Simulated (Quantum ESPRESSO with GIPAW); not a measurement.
# Cs₂Se: ⁷⁷Se shift tensor and powder pattern

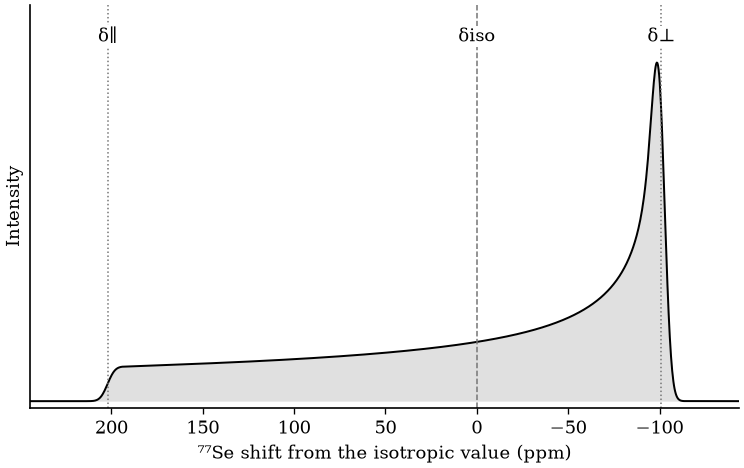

Cs₂Se (space group P3̄m1, No. 164). GIPAW with LDA, as programmed for Quantum ESPRESSO, gave the shielding tensors, after the atoms had been relaxed in the given cell. The plot shows what the Se site would give in a powder that doesn't spin, from the shielding tensor alone; couplings to other nuclei are left out, and 7.6 ppm of broadening is added. No reference line is used, so all values count from the isotropic shift.

Each Se atom has six Cs at 3.48 Å. Two of the three principal shifts coincide, so the pattern has one high edge at δ⊥ = −101.1 ppm, where the field lies across the unique axis, and runs out at δ∥ = 202.1 ppm, where it lies along it. Far more crystallites have the axis across the field than along it, which is why the edge at δ⊥ is the high one. The span is 303.2 ppm. Fast spinning at the magic angle would gather all this into one line at zero, the mean of the three. The run says nothing on whether this crystal structure is the stable one.

Unless a measurement is named, the values are calculated.

Wall times in the study that this comes from, which may hold more runs than are used here (LDA, Cs2Se, 3 atoms, k-mesh 5×5×4, cutoff 55 Ry), all on 2 MPI ranks of Arm Neoverse V2, shared host:

| program | run | wall time |
| --- | --- | --- |
| Quantum ESPRESSO's pw.x | SCF | 1.8 min |
| Quantum ESPRESSO's gipaw.x | NMR shieldings | 9.1 min |

Each time is that of one step. Some steps read the files of earlier runs, which need not all be listed here.

[This study's Quantum ESPRESSO runs used a patched development version (8.0dev).]
